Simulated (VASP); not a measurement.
# Run report: Sn, geometry relaxation (part 1 of 2)

The run: geometry relaxation of Sn (I4/mmm, 1 atom in the cell). Method and program: Kohn-Sham DFT of a periodic cell, PBE, VASP PAW PBE potentials, recommended, no spin polarisation (VASP 6.6.1).

The structure derives from an entry of the Crystallography Open Database.

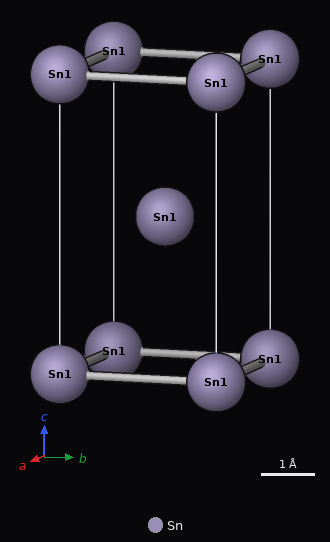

The starting structure (ball-and-stick view of the cell 2 times as large as that of the calculation, set on its symmetry axes, seen slightly off an axis; atoms are numbered from 1 in the order of the input). Near neighbours in the crystal (not all of them lie inside the picture): Sn has 4 Sn at 3.18 Å.

### INCAR
```
PREC     = Accurate       # precision mode
ENCUT    = 520            # plane-wave cutoff, eV
EDIFF    = 1E-6           # SCF threshold, eV
ISMEAR   = 0              # smearing method
SIGMA    = 0.1            # smearing width, eV
LREAL    = F              # projectors in reciprocal space
LASPH    = T              # aspherical terms in the spheres
NELM     = 120            # most SCF steps
ALGO     = Normal         # electronic algorithm
ISIF     = 3              # what is computed and relaxed
LWAVE    = F              # write WAVECAR
LCHARG   = F              # write CHGCAR
GGA      = PE             # functional
IBRION   = 2              # ionic algorithm
NSW      = 90             # ionic steps
EDIFFG   = -0.01          # ionic threshold
```

### KPOINTS
```
Automatic mesh
0
Gamma
  19 19 19
```

### POSCAR
```
Sn
1.0
   -1.5907500000      1.5907500000      2.9156500000
    1.5907500000     -1.5907500000      2.9156500000
    1.5907500000      1.5907500000     -2.9156500000
Sn
1
Direct
    0.0000000000      0.0000000000      0.0000000000
```

Command:
```bash
cat potpaw_PBE.64/Sn_d/POTCAR > POTCAR
mpirun -np 1 vasp_std > vasp.out
```

### OSZICAR
```
N       E                     dE             d eps       ncg     rms          rms(c)
DAV:   1     0.728856797154E+02    0.72886E+02   -0.76207E+03 12215   0.185E+03
DAV:   2     0.710493567569E+00   -0.72175E+02   -0.70751E+02 12438   0.332E+02
DAV:   3    -0.365329217379E+01   -0.43638E+01   -0.43387E+01 14007   0.757E+01
DAV:   4    -0.375125461799E+01   -0.97962E-01   -0.97927E-01 13619   0.124E+01
DAV:   5    -0.375528753544E+01   -0.40329E-02   -0.40328E-02 14996   0.236E+00    0.124E+00
DAV:   6    -0.374636058744E+01    0.89269E-02   -0.11333E-02 14458   0.196E+00    0.689E-01
DAV:   7    -0.374348641491E+01    0.28742E-02   -0.87076E-03 14268   0.165E+00    0.853E-02
DAV:   8    -0.374342921215E+01    0.57203E-04   -0.96798E-04 13765   0.555E-01    0.157E-02
DAV:   9    -0.374343018292E+01   -0.97077E-06   -0.30978E-05 14611   0.912E-02    0.956E-03
DAV:  10    -0.374343135018E+01   -0.11673E-05   -0.35153E-06 13379   0.307E-02    0.142E-03
DAV:  11    -0.374343131675E+01    0.33437E-07   -0.16758E-07  6659   0.583E-03
   1 F= -.37434313E+01 E0= -.37417175E+01  d E =-.374343E+01
       N       E                     dE             d eps       ncg     rms          rms(c)
DAV:   1    -0.412022348991E+01   -0.37679E+00   -0.72109E+00 14266   0.504E+01    0.327E+00
DAV:   2    -0.382850372426E+01    0.29172E+00   -0.49737E-01 13999   0.147E+01    0.147E+00
DAV:   3    -0.376000576663E+01    0.68498E-01   -0.17534E-01 16815   0.829E+00    0.243E-01
DAV:   4    -0.375663475430E+01    0.33710E-02   -0.63642E-03 13612   0.129E+00    0.540E-02
DAV:   5    -0.375658000114E+01    0.54753E-04   -0.47339E-04 16575   0.235E-01    0.251E-02
DAV:   6    -0.375657838194E+01    0.16192E-05   -0.18183E-05 13201   0.619E-02    0.478E-03
DAV:   7    -0.375657938838E+01   -0.10064E-05   -0.21461E-06 10484   0.292E-02    0.167E-03
DAV:   8    -0.375657899432E+01    0.39406E-06   -0.28076E-07  6419   0.855E-03
   2 F= -.37565790E+01 E0= -.37550130E+01  d E =-.131477E-01
       N       E                     dE             d eps       ncg     rms          rms(c)
DAV:   1    -0.378611498901E+01   -0.29536E-01   -0.59392E-01 14290   0.152E+01    0.916E-01
DAV:   2    -0.376315599793E+01    0.22959E-01   -0.38615E-02 13996   0.410E+00    0.416E-01
DAV:   3    -0.375758680695E+01    0.55692E-02   -0.14723E-02 17052   0.243E+00    0.656E-02
DAV:   4    -0.375733931042E+01    0.24750E-03   -0.58117E-04 13871   0.395E-01    0.156E-02
DAV:   5    -0.375733554334E+01    0.37671E-05   -0.33345E-05 17313   0.669E-02    0.771E-03
DAV:   6    -0.375733575479E+01   -0.21145E-06   -0.14633E-06  8673   0.189E-02
   3 F= -.37573358E+01 E0= -.37557999E+01  d E =-.139044E-01
       N       E                     dE             d eps       ncg     rms          rms(c)
DAV:   1    -0.386383276544E+01   -0.10650E+00   -0.26008E+00 14011   0.170E+01    0.160E+00
DAV:   2    -0.380132109407E+01    0.62512E-01   -0.85166E-02 13971   0.379E+00    0.984E-01
DAV:   3    -0.376737752638E+01    0.33944E-01   -0.50585E-02 13694   0.319E+00    0.104E-01
DAV:   4    -0.376753600763E+01   -0.15848E-03   -0.44723E-03 13136   0.944E-01    0.668E-02
DAV:   5    -0.376748191631E+01    0.54091E-04   -0.25552E-04 18087   0.438E-01    0.181E-02
DAV:   6    -0.376747367178E+01    0.82445E-05   -0.30384E-05 16495   0.118E-01    0.573E-03
DAV:   7    -0.376747358335E+01    0.88433E-07   -0.13936E-06  8473   0.221E-02
   4 F= -.37674736E+01 E0= -.37658208E+01  d E =-.101378E-01
       N       E                     dE             d eps       ncg     rms          rms(c)
DAV:   1    -0.460114651793E+01   -0.83367E+00   -0.23697E+01 13972   0.506E+01    0.496E+00
DAV:   2    -0.408152017904E+01    0.51963E+00   -0.74865E-01 13742   0.111E+01    0.304E+00
DAV:   3    -0.378272519023E+01    0.29879E+00   -0.40632E-01 14608   0.780E+00    0.277E-01
DAV:   4    -0.378271560121E+01    0.95890E-05   -0.24344E-02 13331   0.243E+00    0.181E-01
DAV:   5    -0.378240897883E+01    0.30662E-03   -0.13600E-03 17910   0.972E-01    0.470E-02
DAV:   6    -0.378238280791E+01    0.26171E-04   -0.10886E-04 16163   0.191E-01    0.121E-02
DAV:   7    -0.378238314280E+01   -0.33490E-06   -0.67863E-06 13291   0.314E-02
   5 F= -.37823831E+01 E0= -.37811068E+01  d E =-.250474E-01
       N       E                     dE             d eps       ncg     rms          rms(c)
DAV:   1    -0.435383436072E+01   -0.57145E+00   -0.13131E+01 14452   0.791E+01    0.409E+00
DAV:   2    -0.390318446093E+01    0.45065E+00   -0.83161E-01 14152   0.181E+01    0.187E+00
DAV:   3    -0.378817216610E+01    0.11501E+00   -0.33828E-01 18353   0.108E+01    0.261E-01
DAV:   4    -0.378270844246E+01    0.54637E-02   -0.12725E-02 13870   0.203E+00    0.821E-02
DAV:   5    -0.378240351085E+01    0.30493E-03   -0.64730E-04 17987   0.407E-01    0.362E-02
DAV:   6    -0.378238296820E+01    0.20543E-04   -0.38349E-05 14183   0.800E-02    0.484E-03
DAV:   7    -0.378238124112E+01    0.17271E-05   -0.19164E-06 11170   0.228E-02    0.139E-03
DAV:   8    -0.378238157462E+01   -0.33350E-06   -0.24886E-07  6575   0.931E-03
   6 F= -.37823816E+01 E0= -.37809889E+01  d E =0.156818E-05
       N       E                     dE             d eps       ncg     rms          rms(c)
DAV:   1    -0.393780103769E+01   -0.15542E+00   -0.30745E+00 14359   0.340E+01    0.213E+00
DAV:   2    -0.381608988052E+01    0.12171E+00   -0.20450E-01 14044   0.956E+00    0.953E-01
DAV:   3    -0.378759950590E+01    0.28490E-01   -0.75000E-02 17440   0.548E+00    0.149E-01
DAV:   4    -0.378622949581E+01    0.13700E-02   -0.26828E-03 13585   0.845E-01    0.331E-02
DAV:   5    -0.378620548594E+01    0.24010E-04   -0.14921E-04 16630   0.139E-01    0.175E-02
DAV:   6    -0.378620592590E+01   -0.43996E-06   -0.84629E-06 12796   0.374E-02
   7 F= -.37862059E+01 E0= -.37848581E+01  d E =-.382278E-02
       N       E                     dE             d eps       ncg     rms          rms(c)
DAV:   1    -0.378735856923E+01   -0.11531E-02   -0.24794E-02 14362   0.320E+00    0.187E-01
DAV:   2    -0.378642309856E+01    0.93547E-03   -0.15911E-03 14092   0.836E-01    0.847E-02
DAV:   3    -0.378619308780E+01    0.23001E-03   -0.62376E-04 17897   0.497E-01    0.125E-02
DAV:   4    -0.378617789276E+01    0.15195E-04   -0.23799E-05 13773   0.813E-02    0.315E-03
DAV:   5    -0.378617692351E+01    0.96926E-06   -0.90598E-07  7105   0.146E-02
   8 F= -.37861769E+01 E0= -.37848276E+01  d E =-.379378E-02
       N       E                     dE             d eps       ncg     rms          rms(c)
DAV:   1    -0.378649189716E+01   -0.31400E-03   -0.61479E-03 14359   0.158E+00    0.932E-02
DAV:   2    -0.378625544277E+01    0.23645E-03   -0.39664E-04 14089   0.419E-01    0.421E-02
DAV:   3    -0.378619946429E+01    0.55978E-04   -0.15380E-04 17780   0.247E-01    0.629E-03
DAV:   4    -0.378619886064E+01    0.60364E-06   -0.58165E-06 13662   0.399E-02
   9 F= -.37861989E+01 E0= -.37848503E+01  d E =-.381572E-02
       N       E                     dE             d eps       ncg     rms          rms(c)
DAV:   1    -0.378627911413E+01   -0.79650E-04   -0.15651E-03 14368   0.800E-01    0.467E-02
DAV:   2    -0.378621826690E+01    0.60847E-04   -0.10013E-04 14077   0.210E-01    0.211E-02
DAV:   3    -0.378620410609E+01    0.14161E-04   -0.39260E-05 17260   0.125E-01    0.317E-03
DAV:   4    -0.378620447268E+01   -0.36660E-06   -0.13662E-06  8096   0.204E-02
  10 F= -.37862045E+01 E0= -.37848563E+01  d E =-.382133E-02
```

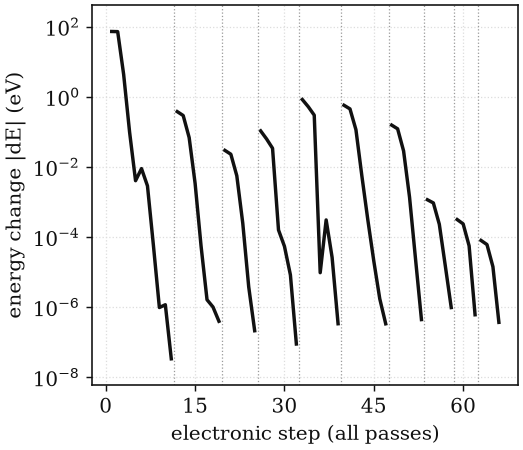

Convergence of the self-consistent field: energy change |dE| against the electronic step. Each stretch between dotted lines is the SCF of one geometry step of a relaxation. The 10 ionic steps take 4 to 11 electronic steps each. The density is held fixed in the first few steps, and dE rises again when its update begins.

### Parts of OUTCAR
```
PREC = Accurate
   ENCUT = 520
   EDIFF = 1E-6
   ISMEAR = 0
   LREAL = F
   LASPH = T
   NELM = 120
   ISIF = 3
   GGA = PE
   IBRION = 2
   NSW = 90
   EDIFFG = -0.01

 ion  position               nearest neighbor table
   1  0.000  0.000  0.000-

  LATTYP: Found a body centered tetragonal cell.
 ALAT       =     3.1815000000
 C/A-ratio  =     1.8328775735

  Lattice vectors:

 A1 = (  -1.5907500000,   1.5907500000,   2.9156500000)
 A2 = (   1.5907500000,  -1.5907500000,   2.9156500000)
 A3 = (   1.5907500000,   1.5907500000,  -2.9156500000)

Analysis of symmetry for initial positions (statically):
=====================================================================
 Subroutine PRICEL returns:
 Original cell was already a primitive cell.

 Routine SETGRP: Setting up the symmetry group for a
 body centered tetragonal supercell.

 Subroutine GETGRP returns: Found 16 space group operations
 (whereof 16 operations were pure point group operations)
 out of a pool of 16 trial point group operations.

The static configuration has the point symmetry D_4h.

Analysis of symmetry for dynamics (positions and initial velocities):
=====================================================================
 Subroutine PRICEL returns:
 Original cell was already a primitive cell.

 Routine SETGRP: Setting up the symmetry group for a
 body centered tetragonal supercell.

 Subroutine GETGRP returns: Found 16 space group operations
 (whereof 16 operations were pure point group operations)
 out of a pool of 16 trial point group operations.

The dynamic configuration has the point symmetry D_4h.

 Subroutine INISYM returns: Found 16 space group operations
 (whereof 16 operations are pure point group operations),
 and found     1 'primitive' translations

----------------------------------------------------------------------------------------

                                     Primitive cell

  volume of cell :      29.5120

  direct lattice vectors                    reciprocal lattice vectors
    -1.590750000  1.590750000  2.915650000     0.000000000  0.314317146  0.171488347
     1.590750000 -1.590750000  2.915650000     0.314317146  0.000000000  0.171488347
     1.590750000  1.590750000 -2.915650000     0.314317146  0.314317146  0.000000000

  length of vectors
     3.682660186  3.682660186  3.682660186     0.358055193  0.358055193  0.444511571

  position of ions in fractional coordinates (direct lattice)
     0.000000000  0.000000000  0.000000000

  ion indices of the primitive-cell ions
   primitive index   ion index
                 1           1

----------------------------------------------------------------------------------------

 KPOINTS: Automatic mesh

Automatic generation of k-mesh.
 Grid dimensions read from file:
 generate k-points for:   19   19   19

 Generating k-lattice:

  Cartesian coordinates                     Fractional coordinates (reciprocal lattice)
     0.000000000  0.016543008  0.009025702     0.052631579  0.000000000 -0.000000000
     0.016543008  0.000000000  0.009025702     0.000000000  0.052631579 -0.000000000
     0.016543008  0.016543008  0.000000000     0.000000000  0.000000000  0.052631579

  Length of vectors
     0.018845010  0.018845010  0.023395346

  Shift w.r.t. Gamma in fractional coordinates (k-lattice)
     0.000000000  0.000000000  0.000000000

 Subroutine IBZKPT returns following result:
 ===========================================

 Found    550 irreducible k-points:

 Following reciprocal coordinates:
            Coordinates               Weight
  0.000000  0.000000  0.000000      1.000000
  0.052632 -0.000000  0.000000      8.000000
  0.105263 -0.000000  0.000000      8.000000
  0.157895 -0.000000  0.000000      8.000000
  0.210526 -0.000000  0.000000      8.000000
  0.263158 -0.000000  0.000000      8.000000
  0.315789 -0.000000  0.000000      8.000000
  0.368421 -0.000000  0.000000      8.000000
  0.421053 -0.000000  0.000000      8.000000
  0.473684 -0.000000  0.000000      8.000000
  0.052632  0.052632 -0.000000      8.000000
  0.105263  0.052632  0.000000     16.000000
  0.157895  0.052632  0.000000     16.000000
  0.210526  0.052632  0.000000     16.000000
  0.263158  0.052632  0.000000     16.000000
  0.315789  0.052632  0.000000     16.000000
  0.368421  0.052632  0.000000     16.000000
  0.421053  0.052632  0.000000     16.000000
  0.473684  0.052632  0.000000     16.000000
 -0.473684  0.052632 -0.000000     16.000000
 -0.421053  0.052632 -0.000000     16.000000
 -0.368421  0.052632 -0.000000     16.000000
 -0.315789  0.052632 -0.000000     16.000000
 -0.263158  0.052632 -0.000000     16.000000
 [... further k-points ...]
   k-points           NKPTS =    550   k-points in BZ     NKDIM =    550   number of bands    NBANDS=     11
   number of dos      NEDOS =    301   number of ions     NIONS =      1
   total plane-waves  NPLWV =  21952
   dimension x,y,z NGX =    28 NGY =   28 NGZ =   28
   dimension x,y,z NGXF=    56 NGYF=   56 NGZF=   56
   ions per type =               1
   NGX,Y,Z   is equivalent  to a cutoff of  12.64, 12.64, 12.64 a.u.
   NGXF,Y,Z  is equivalent  to a cutoff of  25.28, 25.28, 25.28 a.u.
 SYSTEM =  unknown system
   PREC   = accura    normal or accurate (medium, high low for compatibility)
   ISTART =      0    job   : 0-new  1-cont  2-samecut
   ICHARG =      2    charge: 1-file 2-atom 10-const
   ISPIN  =      1    spin polarized calculation?
   LNONCOLLINEAR =      F non collinear calculations
   LSORBIT =      F    spin-orbit coupling
   LASPH  =      T    aspherical Exc in radial PAW
   ENCUT  =  520.0 eV  38.22 Ry    6.18 a.u.   6.85  6.85  6.85*2*pi/ulx,y,z
   NELM   =    120;   NELMIN=  2; NELMDL= -5     # of ELM steps
   EDIFF  = 0.1E-05   stopping-criterion for ELM
   LREAL  =      F    real-space projection
   EDIFFG = -.1E-01   stopping-criterion for IOM
   NSW    =     90    number of steps for IOM
   IBRION =      2    ionic relax: 0-MD 1-quasi-New 2-CG
   NFREE  =      1    steps in history (QN), initial steepest desc. (CG)
   ISIF   =      3    stress and relaxation
   ISYM   =      2    0-nonsym 1-usesym 2-fastsym
   POTIM  = 0.5000    time-step for ionic-motion
   TEBEG  =    0.0;   TEEND  =   0.0 temperature during run
   PSTRESS=    0.0 pullay stress
   NELECT =      14.0000    total number of electrons
   NUPDOWN=      -1.0000    fix difference up-down
   EMIN   =  10.00;   EMAX   =-10.00  energy-range for DOS
   EFERMI =   0.00;   METHOD = LEGACY
   ISMEAR =     0;   SIGMA  =   0.10  broadening in eV -4-tet -1-fermi 0-gaus
   EFERMI_NEDOS =   21; number of points for ismear=-14 and -15
   IALGO  =     38    algorithm
   IMIX   =      4    mixing-type and parameters
     AMIX     =   0.40;   BMIX     =  1.00
     AMIX_MAG =   1.60;   BMIX_MAG =  1.00
  volume/ion in A,a.u.               =      29.51       199.16
  Fermi-wavevector in a.u.,A,eV,Ry     =   1.276785  2.412774 22.179943  1.630180
  Thomas-Fermi vector in A             =   2.409421
   LORBIT       =      0    0 simple, 1 ext, 2 COOP (PROOUT), +10 PAW based schemes
   GGA     = PE    functional components
   LHFCALC =     F    Hartree Fock is set to
   AEXX    =    0.0000 exact exchange contribution
   IVDW    =     0    specifies the selected vdW correction
   LEPSILON=     F    determine dielectric tensor
   LRPA    =     F    only Hartree local field effects (RPA)
 conjugate gradient relaxation of ions
 non-spin polarized calculation
 Gauss-broadening in eV      SIGMA  =   0.10
  energy-cutoff  :      520.00
  volume of cell :       29.51
 maximum number of plane-waves:       811
   NGX = 13   NGY = 13   NGZ = 13

--------------------------------------- Ionic step        1  -------------------------------------------

 number of electron      13.9999997 magnetization

 Free energy of the ion-electron system (eV)
  ---------------------------------------------------
  ext. energy  EPLUGINS =         0.00000000
  ---------------------------------------------------
  free energy    TOTEN  =        -3.74343132 eV

  energy without entropy =       -3.74000361  energy(sigma->0) =       -3.74171746

 E-fermi :   7.1715     XC(G=0):  -9.9679     alpha+bet :-12.2466

 val. band max:        7.1675810449   @ k =   0.4737   0.4211   0.0000
 cond. band min:       7.1804148211   @ k =  -0.3158  -0.3158   0.0526
 fundamental gap:      0.0128337762
 Fermi energy:         7.1715039132

 k-point     1 :       0.0000    0.0000    0.0000
  band No.  band energies     occupation
      1     -14.4930      2.00000
      2     -14.4152      2.00000
      3     -14.3279      2.00000
      4     -14.3279      2.00000
      5     -14.2390      2.00000
      6      -3.4310      2.00000
      7      12.9095      0.00000
      8      14.4186      0.00000
      9      14.4186      0.00000
     10      17.7179      0.00000
     11      18.1931      0.00000

 k-point     2 :       0.0526   -0.0000    0.0000
  band No.  band energies     occupation
      1     -14.4887      2.00000
      2     -14.4133      2.00000
      3     -14.3293      2.00000
      4     -14.3269      2.00000
      5     -14.2408      2.00000
      6      -3.3766      2.00000
      7      12.7262      0.00000
      8      13.8809      0.00000
      9      14.4191      0.00000
     10      17.4964      0.00000
     11      17.8839      0.00000

 k-point     3 :       0.1053   -0.0000    0.0000
  band No.  band energies     occupation
      1     -14.4777      2.00000
      2     -14.4068      2.00000
      3     -14.3333      2.00000
      4     -14.3239      2.00000
      5     -14.2458      2.00000
      6      -3.2132      2.00000
      7      12.0970      0.00000
      8      12.8477      0.00000
      9      14.4242      0.00000
     10      16.6280      0.00000
     11      17.8433      0.00000

 k-point     4 :       0.1579   -0.0000    0.0000
  band No.  band energies     occupation
      1     -14.4646      2.00000
      2     -14.3936      2.00000
      3     -14.3385      2.00000
      4     -14.3196      2.00000
      5     -14.2533      2.00000
      6      -2.9411      2.00000
      7      10.8120      0.00000
      8      12.1299      0.00000
      9      14.4425      0.00000
     10      15.8599      0.00000
     11      17.7766      0.00000

 k-point     5 :       0.2105   -0.0000    0.0000
  band No.  band energies     occupation
      1     -14.4544      2.00000
      2     -14.3760      2.00000
      3     -14.3401      2.00000
      4     -14.3146      2.00000
      5     -14.2622      2.00000
      6      -2.5606      2.00000
      7       9.3067      0.00000
      8      11.5769      0.00000
      9      14.4825      0.00000
     10      15.2249      0.00000
     11      17.7419      0.00000
```

The PBE cell relaxation behind this took 6 min of wall time on one MPI rank of Intel Xeon 6975P-C (Granite Rapids). The host was shared with other jobs, which can slow a run.
